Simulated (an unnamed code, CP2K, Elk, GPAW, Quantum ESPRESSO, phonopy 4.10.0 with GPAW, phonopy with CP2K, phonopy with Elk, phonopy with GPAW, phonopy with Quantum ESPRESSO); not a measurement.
System: ZnSe (Stilleite), space group F-43m.

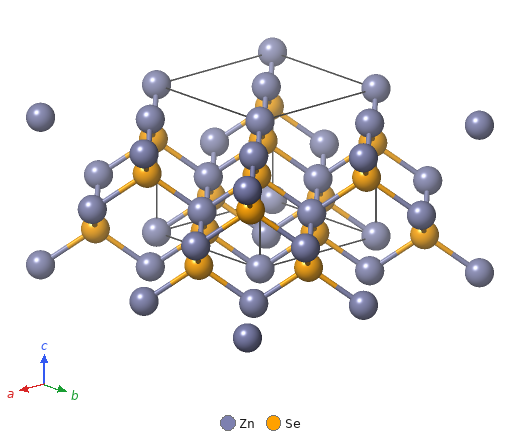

The structure (zinc blue, selenium orange). Bonds to atoms that aren't drawn are left out. 2×2×1 conventional cells are drawn. Some periodic images of atoms are drawn too.

```
Zn Se
1.0
    -2.86606    0.00000    2.86606
     0.00000    2.86606    2.86606
    -2.86606    2.86606    0.00000
Zn Se
1 1
Direct
  0.00000 0.00000 0.00000
  0.25000 0.25000 0.25000
```

Level of theory: DFT PBE, scalar-relativistic, plane waves, GPAW PAW setups, in phonopy 4.10.0 with GPAW 26.7.0. Run with cutoff 600 eV, smearing width 0.01 eV, 8×8×8 k-mesh, own relaxed cell on, 1×1×1 supercell, displacement 0.03 Å, n displaced cells 2.

No LO-TO term; unit eigenvectors of the mass-weighted matrix.

Question: Give the vibrational modes at Γ at this level of theory.

2 atoms give 6 modes, of which three are translations at zero and 3 are optical. In the optical mode the centre of mass rests, so Zn takes the share M(Se)/(M(Zn) + M(Se)) = 55 % of the kinetic energy. The highest mode in this list at Γ, 196.9 cm⁻¹, has its largest share on Zn (55 % of the kinetic energy).

Modes at Γ, with each element's share of the kinetic energy:

```tsv
mode	frequency (cm⁻¹)	symmetry	Zn %	Se %
1	0.0	T2	45	55
2	0.0	T2	45	55
3	0.0	T2	45	55
4	196.9	T2	55	45
5	196.9	T2	55	45
6	196.9	T2	55	45
```

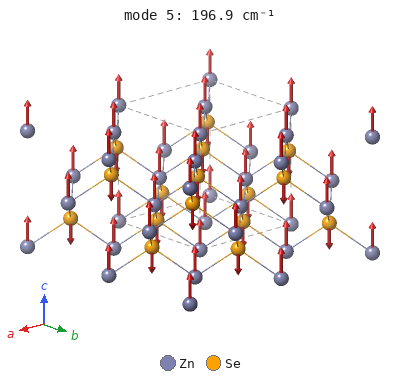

Displacement patterns of mode 5 at Γ; arrows are exaggerated.

Measured cost: 25 s on 4 MPI ranks of Intel Xeon Platinum 8559C (Emerald Rapids), shared host (GPAW, forces on displaced supercells, PBE, ZnSe, 2 atoms, k-mesh 8×8×8, supercell 1×1×1).

[Host names and launcher messages were left out of these logs when they were recorded.]

[Logs are printed without paths, hosts, clocks, repeated set-up lines and the standing remarks that a program may print on its own settings, such as how far it seeks lower states.]

[Hosts, paths, dates, database ids (printed as entryN), source tags and the programs' standing remarks are cut or masked in the printed files.]

[This study's Quantum ESPRESSO runs used version 7.5.]
